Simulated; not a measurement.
# Zn: the cost of one run

Program: an electronic-structure code. Level of theory: DFT LDA, scalar-relativistic, plane waves, PAW. These are calculated values, not measurements.

23 further runs of the same task are left out: 23 set aside as unsound or not needed.

**1. The system as given**

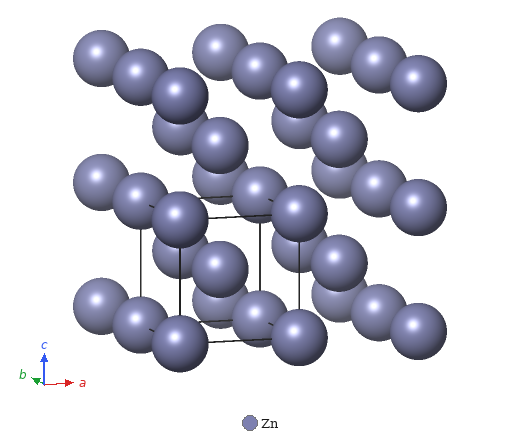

Start, viewed slightly off an axis; zinc blue. 2×2×2 cells are drawn. Atoms on the faces are drawn again on the opposite ones. The cell drawn here is the conventional one.

Coordinates:

```xyz
1
Lattice="-1.5690 1.5690 1.5690 1.5690 -1.5690 1.5690 1.5690 1.5690 -1.5690" Properties=species:S:1:pos:R:3 pbc="T T T"
Zn    0.0000    0.0000    0.0000
```

Source of the structure: the Materials Project (structure only).

**6. Setting up the map**

The energy is mapped over volume and the cell's shape.

- volume per atom: 7 values from 12.561 to 14.745 Å³
- length along [111] over the lengths across it, relative to the cubic cell: 9 values from 0.452 to 2.211

Nothing else is relaxed (symmetry fixes all fractional coordinates). Energies count from the relaxed crystal. Points are written as (first, second).

(The set-up runs are not shown.)

**7. Point (14.745 Å³, 0.452)**

input.yaml

```yaml
crystal:
  lattice:
    - [-2.3798250551, 1.6450221221, 1.6450221221]
    - [1.6450221221, -2.3798250551, 1.6450221221]
    - [1.6450221221, 1.6450221221, -2.3798250551]
  atoms:
    - { symbol: Zn, position: [0.0, 0.0, 0.0] }
basis:
  ecutwfc: 520.0
kpoints:
  mp_grid: { grid: [22, 22, 22] }
hamiltonian:
  xc: lda
  pseudopotentials: { kind: paw }
scf:
  occupations: { method: gaussian, width: 0.15 }
output:
  forces: true
  stress: true
  eigenvalues: true
```

Command:

```sh
> dft run input.yaml --threads 1 --pin off --max-ram 2048MiB --backend cpu --events-out ev --progress --plain --runs-dir out
```

What time and memory should one allow on 1 thread of Arm Neoverse N1, shared host?

About 25 s, with a peak of 0.48 GiB.
